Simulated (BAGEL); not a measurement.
**CH2F2 (difluoromethane): HF/3-21G (density fitting with qzvpp-jkfit)**

Aim: the energy change on altering one bond length of CH2F2 (difluoromethane) at HF/3-21G (density fitting with qzvpp-jkfit), from 2 runs. 

Program for the calculation: BAGEL 1.2.2.

16 further runs of the same task are left out: 16 set aside as unsound or not needed.

**The experiment to reproduce.**

From NIST CCCBDB, for the gas: dipole moment 1.97 D.

How close the calculation comes is told below.

### Step 1. The system as given

The species is CH2F2 (5 atoms), meant as a singlet with charge 0. As SMILES, `FCF`. The shape is that of a PBE0-D4/def2-TZVP optimisation.

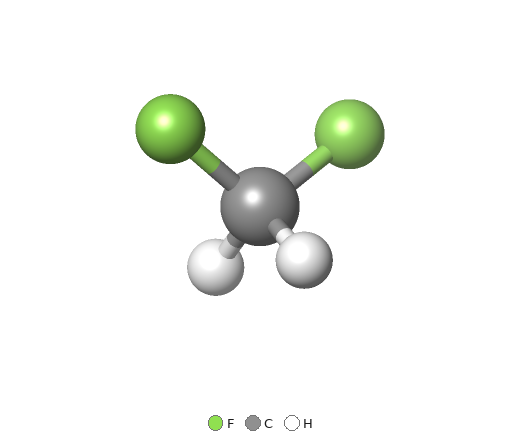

The structure, seen from a chosen angle (fluorine green, carbon grey, hydrogen white).

### Step 2. A single-point energy at HF/3-21G (density fitting with qzvpp-jkfit)

hf.json reads:

```json
{ "bagel" : [

{
  "title" : "molecule",
  "basis" : "3-21g",
  "df_basis" : "qzvpp-jkfit",
  "angstrom" : true,
  "geometry" : [
    { "atom" : "F", "xyz" : [   -1.073300,    0.191200,    0.698300 ] },
    { "atom" : "C", "xyz" : [    0.010100,   -0.016900,   -0.082300 ] },
    { "atom" : "F", "xyz" : [    1.090500,   -0.179200,    0.713200 ] },
    { "atom" : "H", "xyz" : [   -0.142700,   -0.932900,   -0.659500 ] },
    { "atom" : "H", "xyz" : [    0.165300,    0.864200,   -0.711100 ] }
  ]
},
{ "title" : "hf" },
{ "title" : "print", "file" : "orbitals.molden", "orbitals" : true }

]}
```

The run is started by

```sh
BAGEL_NUM_THREADS=1 BAGEL hf.json > hf.out
```

What it wrote:

```text
* using 1 threads per process

  ===============================================================
  ===============================================================

  *** Geometry ***

  { "atom" : "F", "xyz" : [     -2.028243,      0.361316,      1.319596 ] },
  { "atom" : "C", "xyz" : [      0.019086,     -0.031936,     -0.155524 ] },
  { "atom" : "F", "xyz" : [      2.060746,     -0.338639,      1.347753 ] },
  { "atom" : "H", "xyz" : [     -0.269664,     -1.762926,     -1.246274 ] },
  { "atom" : "H", "xyz" : [      0.312372,      1.633101,     -1.343784 ] },

  Number of auxiliary basis functions:      265

  Since a DF basis is specified, we compute 2- and 3-index integrals:
    o Being stored without compression. Storage requirement is 0.002 GB

  Number of basis functions:       31
  Number of electrons      :       26

    * METHOD: MOLECULE                             0.04

  *** RHF ***

  === Nuclear Repulsion ===
    77.4682105308

      * DIIS with orbital gradients will be used.

  === RHF iteration (3-21g) ===
      0       -236.49646245          0.03895813           0.00
      1       -236.57793985          0.02216600           0.00
      2       -236.60690431          0.00205333           0.00
      3       -236.60747473          0.00034428           0.00
      4       -236.60750018          0.00007140           0.00
      5       -236.60750118          0.00001104           0.00
      6       -236.60750120          0.00000236           0.00
      7       -236.60750120          0.00000034           0.00
      8       -236.60750120          0.00000006           0.00
      9       -236.60750120          0.00000002           0.00
     10       -236.60750120          0.00000000           0.00
    * SCF iteration converged.

    * Permanent dipole moment:
           (   -0.001771,     0.027367,     0.940564) a.u.

    * METHOD: HF                                   0.08

    * METHOD: PRINT                                0.00

  ===============================================================
```

It took 0.38 s on 1 thread of Intel Xeon Platinum 8488C (Sapphire Rapids), shared host.

### Step 3. The distorted shape

input.json reads:

```json
{ "bagel" : [

{
  "title" : "molecule",
  "basis" : "3-21g",
  "df_basis" : "qzvpp-jkfit",
  "angstrom" : true,
  "geometry" : [
    { "atom" : "F", "xyz" : [   -1.259544,   -0.866143,    1.452876 ] },
    { "atom" : "C", "xyz" : [   -0.176144,   -1.074243,    0.672276 ] },
    { "atom" : "F", "xyz" : [    0.904256,   -1.236543,    1.467776 ] },
    { "atom" : "H", "xyz" : [   -0.328944,   -1.990243,    0.095076 ] },
    { "atom" : "H", "xyz" : [    0.165300,    0.864200,   -0.711100 ] }
  ]
},
{ "title" : "hf", "charge" : 0 },
{ "title" : "print", "file" : "orbitals.molden", "orbitals" : true }

]}
```

The run is started by

```sh
BAGEL_NUM_THREADS=1 BAGEL input.json > input.out
```

What it wrote:

```text
* using 1 threads per process

  ===============================================================
  ===============================================================

  *** Geometry ***

  { "atom" : "F", "xyz" : [     -2.380193,     -1.636773,      2.745538 ] },
  { "atom" : "C", "xyz" : [     -0.332864,     -2.030025,      1.270418 ] },
  { "atom" : "F", "xyz" : [      1.708796,     -2.336728,      2.773695 ] },
  { "atom" : "H", "xyz" : [     -0.621614,     -3.761014,      0.179668 ] },
  { "atom" : "H", "xyz" : [      0.312372,      1.633101,     -1.343784 ] },

  Number of auxiliary basis functions:      265

  Since a DF basis is specified, we compute 2- and 3-index integrals:
    o Being stored without compression. Storage requirement is 0.002 GB

  Number of basis functions:       31
  Number of electrons      :       26

    * METHOD: MOLECULE                             0.04

  *** RHF ***

  === Nuclear Repulsion ===
    74.0490949383

      * DIIS with orbital gradients will be used.

  === RHF iteration (3-21g) ===
      0       -236.25260766          0.04286786           0.01
      1       -236.33622845          0.02921634           0.00
      2       -236.39029994          0.00269377           0.00
      3       -236.39151890          0.00096117           0.00
      4       -236.39166509          0.00036108           0.00
      5       -236.39168921          0.00006909           0.00
      6       -236.39169028          0.00001138           0.00
      7       -236.39169031          0.00000282           0.00
      8       -236.39169031          0.00000088           0.00
      9       -236.39169031          0.00000043           0.00
     10       -236.39169031          0.00000009           0.01
     11       -236.39169031          0.00000004           0.00
     12       -236.39169031          0.00000001           0.00
    * SCF iteration converged.

    * Permanent dipole moment:
           (    0.090489,     0.549102,     0.513508) a.u.

    * METHOD: HF                                   0.10

    * METHOD: PRINT                                0.00

  ===============================================================
```

It took 0.38 s on 1 thread of Intel Xeon Platinum 8488C (Sapphire Rapids), shared host.

### Step 4. What came out

At HF/3-21G (density fitting with qzvpp-jkfit):

| quantity | value |
| --- | --- |
| first shape: total energy | -236.60750 Eh |
| first shape: dipole moment | 2.39 D |
| first shape: HOMO energy | -14.18 eV |
| first shape: LUMO energy | 7.39 eV |
| first shape: HOMO–LUMO gap | 21.57 eV |
| distorted shape: total energy | -236.39169 Eh |
| distorted shape: dipole moment | 1.92 D |
| distorted shape: HOMO energy | -9.58 eV |
| distorted shape: LUMO energy | -0.07 eV |
| distorted shape: HOMO–LUMO gap | 9.51 eV |
| energy change with the C2–H5 bond stretched from 1.094 to 2.406 Å | 5.873 eV |

One bond (distorted shape) is far stretched, which a spin-restricted single reference describes badly; a broken-symmetry solution may lie lower. With the C2–H5 bond stretched from 1.094 to 2.406 Å the energy rises by 5.87 eV (567 kJ/mol). The first shape isn't relaxed at this level, so the change isn't measured from a minimum. A restricted reference can't describe the breaking bond well at this length. Experiment gives 1.97 D for the dipole moment (NIST CCCBDB), so the computed value is 0.42 D (21 %) too high.
